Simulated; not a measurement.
# N vacancy in Ge₃N₄: how the atoms around it move

An N vacancy in Ge₃N₄, a crystal with space group P6₃/m: charge state +1, in a supercell of 27 atoms. The atoms were relaxed with PBEsol.

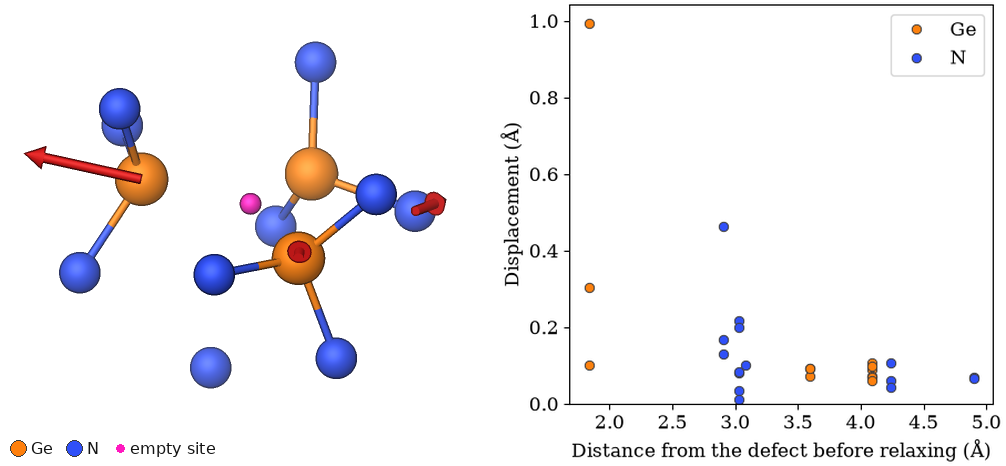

Left: the surroundings of the defect before relaxing, with arrows 2 times as long as the displacements. Right: how far each atom moves.

The nearest neighbours of the empty site are three Ge. Some of them move toward it and others away: Ge from 1.84 Å to 1.58–2.83 Å. Three N from farther out come as near as that, 2.75–2.92 Å away. The largest displacement is 0.99 Å; beyond 3.1 Å, half the shortest distance between a defect and its periodic image, no atom moves by more than 0.11 Å.

Run time: 17 s on 8 threads of Intel Xeon at 2.80GHz (Skylake/Cascade Lake), shared host (relaxation of atoms, PBEsol, Ge4N5, 27 atoms, charge +1, k-mesh 1×1×1, cutoff 420 eV).
